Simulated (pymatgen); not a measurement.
# Ba₃SiS₅ with part of its S replaced by Te

Ba₃SiS₅ in the orthorhombic space group Pnma; a = 12.121 Å, b = 9.527 Å and c = 8.553 Å. Kinematic patterns for neutrons of 1.909 Å, with 50 % of the S atoms replaced at random by Te. Each pattern is scaled to its strongest line.

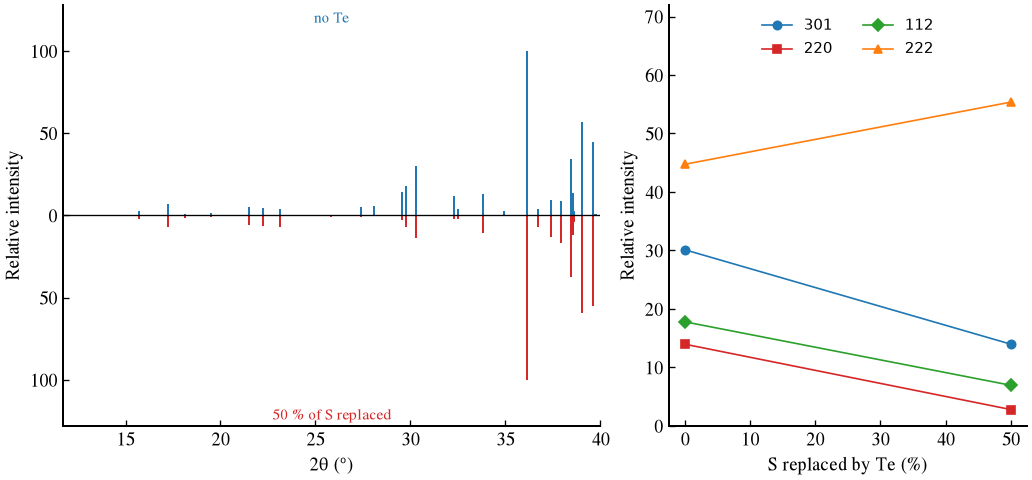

(301) at 30.29° changes most, from 30 % of the strongest line to 14 %. The cell was kept fixed, so the lines stay where they are; in a real solid solution the lattice constants would change too and shift them.

Values given without a source come from calculations.

Run times and hardware (pymatgen, neutron powder pattern, Ba3SiS5): 2 runs, 1.3 to 1.4 s each, on 1 thread of Arm Neoverse V2, shared host.
